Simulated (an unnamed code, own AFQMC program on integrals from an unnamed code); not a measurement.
# H₃O+ (singlet): quantum Monte Carlo beside coupled cluster, 6-31G

How near does AFQMC come to the top of the ladder for H₃O+ (singlet)?

Program: unnamed code, Gaussian basis, and an in-house AFQMC program on its integrals; all values are calculated. Level of theory: 6-31G, frozen cores. These are calculated values, not measurements.

Plan: Full CI; PBE (unrestricted); r2SCAN (unrestricted); PBE0 (unrestricted); B3LYP (unrestricted); wB97M-V (unrestricted); B2PLYP (unrestricted); CCSD(T) on RHF; Full CI; CCSDT(Q) on RHF; CCSDTQ on RHF; CCSD(T) on RHF; CCSD(T) on RHF; Phaseless AFQMC, CISD trial on RHF; Phaseless AFQMC, single-determinant trial on RHF; Free-projection AFQMC, CISD trial on RHF; Phaseless AFQMC, single-determinant trial on RHF; Phaseless AFQMC, CISD trial on RHF; UHF.

1 further run of the same task is left out (it didn't finish).

### 1 What is computed

The geometry is a PBE0/def2-TZVP stationary point (not a proven minimum).

4 atoms, charge 1, spin multiplicity 1.

Atoms are counted from 1 here; the program's logs count them from 0.

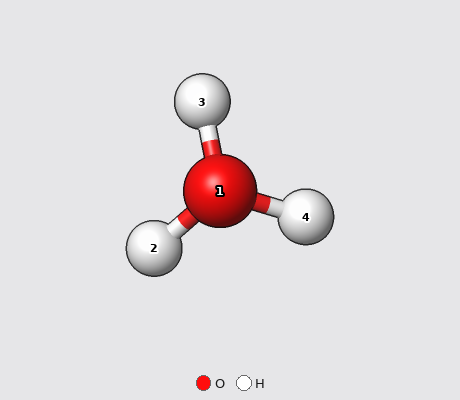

The geometry (oxygen red, hydrogen white); atoms are numbered from 1 in the order of the file.

### 2 Full CI

in.yaml reads:

```yaml
crystal:
  periodic: [false, false, false]
  atoms:
    - {symbol: O, position_ang: [0.000157, -0.000104, -0.041923]}
    - {symbol: H, position_ang: [0.941031, 0.014170, 0.225305]}
    - {symbol: H, position_ang: [-0.483545, 0.809421, 0.218000]}
    - {symbol: H, position_ang: [-0.459974, -0.821935, 0.222149]}
basis:
  gaussian: {orbitals: 6-31G}
total_charge: 1
correlation: {method: fci, electrons: outside_noble_gas}
```

Started as:

```sh
$ dft run in.yaml --threads 1 --pin off --events-out ev --progress --plain --max-ram 1843MiB
```

The program printed:

```text
Functional definition: HF
  name "HF"
  cite "Fock, Z. Phys. 61, 126 (1930) doi:10.1007/BF01340294"
  parent pbe
  exchange = exact_x
  correlation = 0
282 factors; integrals over basis functions are off by at most 2.2e-8 eV
mean field evaluation 1: about -2070.4478 eV, gradient 5.4e1 eV
mean field evaluation 2: about -2070.4471 eV, gradient 5.4e1 eV
mean field evaluation 4: about -2075.3648 eV, gradient 1.3e0 eV
mean field evaluation 8: about -2075.3720 eV, gradient 2.2e-3 eV
mean field -2075.37197828 eV, -76.2685134641 hartree, gradient 2.2e-6 eV, S^2 0.000000; 0 other end points of the search recorded, 0 dependent functions left out
1 core orbitals not correlated: weight in the atoms' cores, before any rotation towards them, 1.000 or more for the frozen orbitals, at most 0.000 for the correlated occupied ones
reference -2075.37197828 eV, -76.2685134641 hartree; 4, 4 occupied and 10, 10 virtual orbitals, 282 factors
state -2079.14485922 eV, -76.4071642814 hartree
Total energy: -2079.14485922 eV, -76.4071642814 hartree
```

It took 1.4 s on 1 thread of Arm Neoverse V1, shared host.

From the report: 501,761 determinants, symmetry A'.

### 3 PBE (unrestricted)

in.yaml: that of step 2 with these lines changed.

```diff
@@ -10,2 +10,4 @@
 total_charge: 1
-correlation: {method: fci, electrons: outside_noble_gas}
+magnetization: {spin_polarized: true, initial_magnetization: 0}
+hamiltonian: {xc: {name: PBE}}
+output: {orbitals: {seedname: orbitals}}
```

Launched as before.

The program printed:

```text
Functional definition: PBE
  name "PBE"
  cite "Perdew, Burke & Ernzerhof, Phys. Rev. Lett. 77, 3865 (1996) doi:10.1103/PhysRevLett.77.3865"
  parent pbe
  parameter kappa = 0.804
  parameter beta = 0.06672455060314922
  exchange = pbe_x(kappa = kappa, mu = beta*pi^2/3)
  correlation = pbe_c(beta = beta)
171 factors; integrals over basis functions are off by at most 2.9e-4 eV
mean field evaluation 1: about -2067.9208 eV, gradient 6.8e1 eV
mean field evaluation 2: about -2043.8020 eV, gradient 1.0e2 eV
mean field evaluation 4: about -2084.0395 eV, gradient 1.2e-1 eV
mean field evaluation 8: about -2084.0241 eV, gradient 8.8e-4 eV
mean field -2084.02405560 eV, -76.5864714409 hartree, gradient 3.1e-5 eV, S^2 0.000000; 0 other end points of the search recorded, 0 dependent functions left out
reference -2084.02406819 eV, -76.5864719037 hartree; 5, 5 occupied and 10, 10 virtual orbitals, 171 factors
Total energy: -2084.02406819 eV, -76.5864719037 hartree
```

It took 0.3 s on 1 thread of Arm Neoverse V1, shared host.

From the report: ⟨S²⟩ of the determinant 0.000 (pure singlet: 0.00).

### 4 r2SCAN (unrestricted)

in.yaml: that of step 3 with these lines changed.

```diff
@@ -11,3 +11,2 @@
 magnetization: {spin_polarized: true, initial_magnetization: 0}
-hamiltonian: {xc: {name: PBE}}
-output: {orbitals: {seedname: orbitals}}
+hamiltonian: {xc: {name: r2SCAN}}
```

Launched as before.

The program printed:

```text
Functional definition: r2SCAN
  name "r2SCAN"
  cite "Furness, Kaplan, Ning, Perdew & Sun, J. Phys. Chem. Lett. 11, 8208 (2020) doi:10.1021/acs.jpclett.0c02405"
  cite "Furness, Kaplan, Ning, Perdew & Sun, J. Phys. Chem. Lett. 11, 9248 (2020) doi:10.1021/acs.jpclett.0c03077"
  parent r2scan
  parameter k0 = 0.174
  parameter k1 = 0.065
  parameter a1 = 4.9479
  exchange = r2scan_x(k0 = k0, k1 = k1, a1 = a1)
  correlation = r2scan_c
171 factors; integrals over basis functions are off by at most 2.9e-4 eV
mean field evaluation 1: about -2071.4578 eV, gradient 6.3e1 eV
mean field evaluation 2: about -2058.8182 eV, gradient 8.5e1 eV
mean field evaluation 4: about -2085.2219 eV, gradient 9.7e-2 eV
mean field evaluation 8: about -2085.2075 eV, gradient 2.8e-3 eV
mean field -2085.20746464 eV, -76.6299609211 hartree, gradient 2.3e-5 eV, S^2 0.000000; 0 other end points of the search recorded, 0 dependent functions left out
reference -2085.20746795 eV, -76.6299610429 hartree; 5, 5 occupied and 10, 10 virtual orbitals, 171 factors
Total energy: -2085.20746795 eV, -76.6299610429 hartree
```

Wall time 0.79 s (1 thread of Arm Neoverse V1, shared host).

From the report: ⟨S²⟩ of the determinant 0.000 (pure singlet: 0.00).

### 5 PBE0 (unrestricted)

in.yaml: that of step 4 with these lines changed.

```diff
@@ -11,2 +11,3 @@
 magnetization: {spin_polarized: true, initial_magnetization: 0}
-hamiltonian: {xc: {name: r2SCAN}}
+hamiltonian: {xc: {name: PBE0}}
+output: {orbitals: {seedname: orbitals}}
```

Launched as before.

The program printed:

```text
Functional definition: PBE0
  name "PBE0"
  cite "Adamo & Barone, J. Chem. Phys. 110, 6158 (1999) doi:10.1063/1.478522"
  cite "Perdew, Burke & Ernzerhof, Phys. Rev. Lett. 77, 3865 (1996) doi:10.1103/PhysRevLett.77.3865"
  parent pbe
  parameter a = 0.25
  parameter kappa = 0.804
  parameter beta = 0.06672455060314922
  exchange = (1 - a)*pbe_x(kappa = kappa, mu = beta*pi^2/3) + a*exact_x
  correlation = pbe_c(beta = beta)
171 factors; integrals over basis functions are off by at most 2.9e-4 eV
mean field evaluation 1: about -2072.2533 eV, gradient 5.9e1 eV
mean field evaluation 2: about -2065.9453 eV, gradient 7.2e1 eV
mean field evaluation 4: about -2084.1053 eV, gradient 6.1e-2 eV
mean field evaluation 8: about -2084.0924 eV, gradient 9.1e-4 eV
mean field -2084.09244385 eV, -76.5889846628 hartree, gradient 1.1e-5 eV, S^2 0.000000; 0 other end points of the search recorded, 0 dependent functions left out
reference -2084.09245241 eV, -76.5889849775 hartree; 5, 5 occupied and 10, 10 virtual orbitals, 171 factors
Total energy: -2084.09245241 eV, -76.5889849775 hartree
```

Wall time 0.3 s (1 thread of Arm Neoverse V1, shared host).

From the report: ⟨S²⟩ of the determinant 0.000 (pure singlet: 0.00).

### 6 B3LYP (unrestricted)

in.yaml: that of step 5 with these lines changed.

```diff
@@ -11,3 +11,2 @@
 magnetization: {spin_polarized: true, initial_magnetization: 0}
-hamiltonian: {xc: {name: PBE0}}
-output: {orbitals: {seedname: orbitals}}
+hamiltonian: {xc: {name: B3LYP}}
```

Launched as before.

The program printed (excerpt; [...] marks lines left out):

```text
Functional definition: B3LYP
  name "B3LYP"
  cite "Stephens, Devlin, Chabalowski & Frisch, J. Phys. Chem. 98, 11623 (1994) doi:10.1021/j100096a001"
  cite "Becke, Phys. Rev. A 38, 3098 (1988) doi:10.1103/PhysRevA.38.3098"
  cite "Lee, Yang & Parr, Phys. Rev. B 37, 785 (1988) doi:10.1103/PhysRevB.37.785"
  cite "Vosko, Wilk & Nusair, Can. J. Phys. 58, 1200 (1980) doi:10.1139/p80-159"
[...]
171 factors; integrals over basis functions are off by at most 2.9e-4 eV
[...]
mean field -2086.35808948 eV, -76.6722456039 hartree, gradient 1.1e-5 eV, S^2 0.000000; 0 other end points of the search recorded, 0 dependent functions left out
reference -2086.35818761 eV, -76.6722492102 hartree; 5, 5 occupied and 10, 10 virtual orbitals, 171 factors
Total energy: -2086.35818761 eV, -76.6722492102 hartree
```

Wall time 0.33 s (1 thread of Arm Neoverse V1, shared host).

From the report: ⟨S²⟩ of the determinant 0.000 (pure singlet: 0.00).

### 7 wB97M-V (unrestricted)

in.yaml: that of step 6 with these lines changed.

```diff
@@ -11,2 +11,3 @@
 magnetization: {spin_polarized: true, initial_magnetization: 0}
-hamiltonian: {xc: {name: B3LYP}}
+hamiltonian: {xc: {name: wB97M-V}}
+output: {orbitals: {seedname: orbitals}}
```

The command is unchanged.

The program printed (excerpt; [...] marks lines left out):

```text
Functional definition: wB97M-V
  name "wB97M-V"
  cite "Mardirossian & Head-Gordon, J. Chem. Phys. 144, 214110 (2016) doi:10.1063/1.4952647"
  cite "Becke, J. Chem. Phys. 107, 8554 (1997) doi:10.1063/1.475007"
  cite "Vydrov & Van Voorhis, J. Chem. Phys. 133, 244103 (2010) doi:10.1063/1.3521275"
  # Of w^i u^j: cxij and so on, Table III.
[...]
  gx(w, u) = 1 - cx + cx01*u + cx10*w
  gss(w, u) = css00 + css04*u^4 + css10*w + css20*w^2 + css43*w^4*u^3
  gos(w, u) = cos00 + cos10*w + (cos20 + cos21*u)*w^2 + (cos60 + cos61*u)*w^6
[...]
      + integral(e_c_pw_mod_opposite_spin*gos(b97_w_opposite, b97_u_opposite)) + vv10(b, c)
171 factors; integrals over basis functions are off by at most 2.9e-4 eV
78 factors; integrals over basis functions are off by at most 4.8e-6 eV
[...]
mean field -2085.40201198 eV, -76.6371104042 hartree, gradient 3.7e-5 eV, S^2 0.000000; 0 other end points of the search recorded, 0 dependent functions left out
reference -2085.40202578 eV, -76.6371109113 hartree; 5, 5 occupied and 10, 10 virtual orbitals, 171 factors
Total energy: -2085.40202578 eV, -76.6371109113 hartree
```

Wall time 1.2 s (1 thread of Arm Neoverse V1, shared host).

From the report: ⟨S²⟩ of the determinant 0.000 (pure singlet: 0.00).

### 8 B2PLYP (unrestricted)

in.yaml: that of step 7 with these lines changed.

```diff
@@ -11,3 +11,3 @@
 magnetization: {spin_polarized: true, initial_magnetization: 0}
-hamiltonian: {xc: {name: wB97M-V}}
-output: {orbitals: {seedname: orbitals}}
+hamiltonian: {xc: {name: B2PLYP}}
+correlation: {electrons: outside_noble_gas}
```

Same command.

The program printed (excerpt; [...] marks lines left out):

```text
Functional definition: B2PLYP
  name "B2PLYP"
  cite "Grimme, J. Chem. Phys. 124, 034108 (2006) doi:10.1063/1.2148954"
  cite "Becke, Phys. Rev. A 38, 3098 (1988) doi:10.1103/PhysRevA.38.3098"
  cite "Lee, Yang & Parr, Phys. Rev. B 37, 785 (1988) doi:10.1103/PhysRevB.37.785"
[...]
171 factors; integrals over basis functions are off by at most 2.9e-4 eV
[...]
mean field -2082.65457569 eV, -76.5361439827 hartree, gradient 1.9e-6 eV, S^2 0.000000; 0 other end points of the search recorded, 0 dependent functions left out
1 core orbitals not correlated: weight in the atoms' cores, before any rotation towards them, 1.000 or more for the frozen orbitals, at most 0.000 for the correlated occupied ones
reference -2082.65463409 eV, -76.5361461287 hartree; 4, 4 occupied and 10, 10 virtual orbitals, 171 factors
second order -4.27298796 eV of doubles, -0.00000000 eV of singles
Total energy: -2083.80834084 eV, -76.5785440697 hartree
```

Wall time 0.36 s (1 thread of Arm Neoverse V1, shared host).

From the report: ⟨S²⟩ of the determinant 0.000 (pure singlet: 0.00).

### 9 CCSD(T) on RHF

in.yaml: that of step 8 with these lines changed.

```diff
@@ -10,4 +10,3 @@
 total_charge: 1
-magnetization: {spin_polarized: true, initial_magnetization: 0}
-hamiltonian: {xc: {name: B2PLYP}}
-correlation: {electrons: outside_noble_gas}
+magnetization: {spin_polarized: false}
+correlation: {method: ccsd_t, electrons: outside_noble_gas, hamiltonian_folder: ham}
```

Same command.

The program printed (excerpt; [...] marks lines left out):

```text
Functional definition: HF
  name "HF"
  cite "Fock, Z. Phys. 61, 126 (1930) doi:10.1007/BF01340294"
  parent pbe
[...]
171 factors; integrals over basis functions are off by at most 2.9e-4 eV
[...]
mean field -2075.37199191 eV, -76.2685139649 hartree, gradient 2.2e-6 eV, S^2 0.000000; 0 other end points of the search recorded, 0 dependent functions left out
1 core orbitals not correlated: weight in the atoms' cores, before any rotation towards them, 1.000 or more for the frozen orbitals, at most 0.000 for the correlated occupied ones
reference -2075.37199191 eV, -76.2685139649 hartree; 4, 4 occupied and 10, 10 virtual orbitals, 171 factors
second order -3.51543151 eV of doubles, -0.00000000 eV of singles
cycle   1  -3.60662506 eV  change   -9.1e-2 eV  update   3.5e-2
[...]
cycle   8  -3.73109012 eV  change   -1.2e-6 eV  update   2.1e-6
perturbative correction -0.02817810 eV, -0.0010355263 hartree
Total energy: -2079.13126013 eV, -76.4066645239 hartree
```

Wall time 0.15 s (1 thread of Arm Neoverse V1, shared host).

From the report: correlation -3.7593 eV; T1 0.007; largest double amplitude 0.04.

This run also writes the integrals to the folder ham.

### 10 Full CI

in.yaml reads:

```yaml
hamiltonian:
  integrals:
    folder: ../ham
correlation: {method: fci}
```

Launched as before.

The program printed:

```text
Functional definition: HF
  name "HF"
  cite "Fock, Z. Phys. 61, 126 (1930) doi:10.1007/BF01340294"
  parent pbe
  exchange = exact_x
  correlation = 0
reference -2075.37199191 eV, -76.2685139649 hartree; 4, 4 occupied and 10, 10 virtual orbitals, 171 factors
state -2079.14482224 eV, -76.4071629225 hartree
Total energy: -2079.14482224 eV, -76.4071629225 hartree
```

Wall time 1.4 s (1 thread of Arm Neoverse V1, shared host).

From the report: 501,761 determinants.

### 11 CCSDT(Q) on RHF

in.yaml reads:

```yaml
crystal:
  periodic: [false, false, false]
  atoms:
    - {symbol: O, position_ang: [0.000157, -0.000104, -0.041923]}
    - {symbol: H, position_ang: [0.941031, 0.014170, 0.225305]}
    - {symbol: H, position_ang: [-0.483545, 0.809421, 0.218000]}
    - {symbol: H, position_ang: [-0.459974, -0.821935, 0.222149]}
basis:
  gaussian: {orbitals: 6-31G}
total_charge: 1
magnetization: {spin_polarized: false}
correlation: {method: ccsdt_q, electrons: outside_noble_gas}
```

Same command.

The program printed (excerpt; [...] marks lines left out):

```text
Functional definition: HF
  name "HF"
  cite "Fock, Z. Phys. 61, 126 (1930) doi:10.1007/BF01340294"
  parent pbe
[...]
282 factors; integrals over basis functions are off by at most 2.2e-8 eV
[...]
mean field -2075.37197828 eV, -76.2685134641 hartree, gradient 2.2e-6 eV, S^2 0.000000; 0 other end points of the search recorded, 0 dependent functions left out
1 core orbitals not correlated: weight in the atoms' cores, before any rotation towards them, 1.000 or more for the frozen orbitals, at most 0.000 for the correlated occupied ones
reference -2075.37197828 eV, -76.2685134641 hartree; 4, 4 occupied and 10, 10 virtual orbitals, 282 factors
second order -3.51552917 eV of doubles, -0.00000000 eV of singles
cycle   1  -3.60668838 eV  change   -9.1e-2 eV  update   3.7e-2
[...]
cycle  11  -3.76214186 eV  change   -8.4e-8 eV  update   1.4e-7
perturbative correction -0.01108213 eV, -0.0004072607 hartree
Total energy: -2079.14520227 eV, -76.4071768881 hartree
```

Run time: 0.36 s. Hardware: 1 thread of Arm Neoverse V1, shared host.

From the report: correlation -3.7732 eV; T1 0.007; largest double amplitude 0.04.

### 12 CCSDTQ on RHF

in.yaml: that of step 11 with these lines changed.

```diff
@@ -11,2 +11,2 @@
 magnetization: {spin_polarized: false}
-correlation: {method: ccsdt_q, electrons: outside_noble_gas}
+correlation: {method: ccsdtq, electrons: outside_noble_gas}
```

Same command.

The program printed (excerpt; [...] marks lines left out):

```text
Functional definition: HF
  name "HF"
  cite "Fock, Z. Phys. 61, 126 (1930) doi:10.1007/BF01340294"
  parent pbe
[...]
282 factors; integrals over basis functions are off by at most 2.2e-8 eV
[...]
mean field -2075.37197828 eV, -76.2685134641 hartree, gradient 2.2e-6 eV, S^2 0.000000; 0 other end points of the search recorded, 0 dependent functions left out
1 core orbitals not correlated: weight in the atoms' cores, before any rotation towards them, 1.000 or more for the frozen orbitals, at most 0.000 for the correlated occupied ones
reference -2075.37197828 eV, -76.2685134641 hartree; 4, 4 occupied and 10, 10 virtual orbitals, 282 factors
second order -3.51552917 eV of doubles, -0.00000000 eV of singles
cycle   1  -3.60668790 eV  change   -9.1e-2 eV  update   3.7e-2
[...]
cycle  10  -3.77262067 eV  change    6.2e-7 eV  update   8.5e-7
Total energy: -2079.14459895 eV, -76.4071547164 hartree
```

Wall time 1.4 s (1 thread of Arm Neoverse V1, shared host).

From the report: correlation -3.7726 eV; T1 0.007; largest double amplitude 0.04.

### 13 CCSD(T) on RHF

in.yaml: that of step 12 with these lines changed.

```diff
@@ -8,5 +8,5 @@
 basis:
-  gaussian: {orbitals: 6-31G}
+  gaussian: {orbitals: def2-TZVPP}
 total_charge: 1
 magnetization: {spin_polarized: false}
-correlation: {method: ccsdtq, electrons: outside_noble_gas}
+correlation: {method: ccsd_t, electrons: outside_noble_gas}
```

The command is unchanged.

The program printed (excerpt; [...] marks lines left out):

```text
Functional definition: HF
  name "HF"
  cite "Fock, Z. Phys. 61, 126 (1930) doi:10.1007/BF01340294"
  parent pbe
[...]
437 factors; integrals over basis functions are off by at most 9.7e-4 eV
[...]
mean field -2077.40131387 eV, -76.3430901716 hartree, gradient 3.2e-6 eV, S^2 0.000000; 0 other end points of the search recorded, 0 dependent functions left out
1 core orbitals not correlated: weight in the atoms' cores, before any rotation towards them, 1.000 or more for the frozen orbitals, at most 0.000 for the correlated occupied ones
reference -2077.40131387 eV, -76.3430901716 hartree; 4, 4 occupied and 68, 68 virtual orbitals, 437 factors
second order -6.94407855 eV of doubles, -0.00000000 eV of singles
cycle   1  -7.04183371 eV  change   -9.8e-2 eV  update   3.5e-2
[...]
cycle   8  -7.18111925 eV  change    3.8e-6 eV  update   4.1e-6
perturbative correction -0.18369878 eV, -0.0067508057 hartree
Total energy: -2084.76613191 eV, -76.6137422423 hartree
```

Wall time 0.66 s (1 thread of Arm Neoverse V1, shared host).

From the report: correlation -7.3648 eV; T1 0.006; largest double amplitude 0.03.

### 14 CCSD(T) on RHF

in.yaml: that of step 13 with these lines changed.

```diff
@@ -8,3 +8,3 @@
 basis:
-  gaussian: {orbitals: def2-TZVPP}
+  gaussian: {orbitals: "def2-QZVPP.json"}
 total_charge: 1
```

The command is unchanged.

The program printed (excerpt; [...] marks lines left out):

```text
Functional definition: HF
  name "HF"
  cite "Fock, Z. Phys. 61, 126 (1930) doi:10.1007/BF01340294"
  parent pbe
[...]
887 factors; integrals over basis functions are off by at most 7.8e-4 eV
[...]
mean field -2077.49868298 eV, -76.3466684205 hartree, gradient 1.2e-6 eV, S^2 0.000000; 0 other end points of the search recorded, 0 dependent functions left out
1 core orbitals not correlated: weight in the atoms' cores, before any rotation towards them, 1.000 or more for the frozen orbitals, at most 0.000 for the correlated occupied ones
reference -2077.49868298 eV, -76.3466684205 hartree; 4, 4 occupied and 142, 142 virtual orbitals, 887 factors
second order -7.49045577 eV of doubles, -0.00000000 eV of singles
cycle   1  -7.51470840 eV  change   -2.4e-2 eV  update   3.5e-2
[...]
cycle   8  -7.65957713 eV  change   -1.1e-6 eV  update   5.6e-6
perturbative correction -0.21396214 eV, -0.0078629635 hartree
Total energy: -2085.37222225 eV, -76.6360156518 hartree
```

Run time: 6 s. Hardware: 1 thread of Arm Neoverse V1, shared host; peak memory 0.68 GiB.

From the report: correlation -7.8735 eV; T1 0.006; largest double amplitude 0.02.

(Part 1 of 2 ends here.)
